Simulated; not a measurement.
# Magnetic order in a calculation of KCo₂Se₂

KCo₂Se₂ (space group I4/mmm, No. 139). Collinear spins, PBEsol+U. Arrows show the moments; their direction in space is only a way to draw them. Other atoms are drawn small. Thin lines mark a cell that repeats in the calculation.

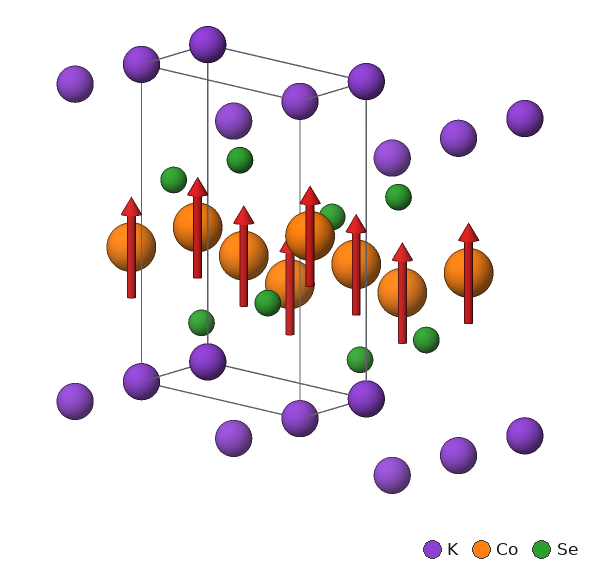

The Co atoms carry 1.94 μB each, as the program attributes them to the atoms. All Co moments point the same way: the order is ferromagnetic. Whether this order is the lowest in energy takes runs of other orders to tell.

The run (SCF, PBEsol+U, spin-polarised, KCo2Se2, 5 atoms, k-mesh 12×12×12, cutoff 420 eV) took 1.9 min on 4 threads of Intel Xeon Platinum 8559C (Emerald Rapids), shared host.
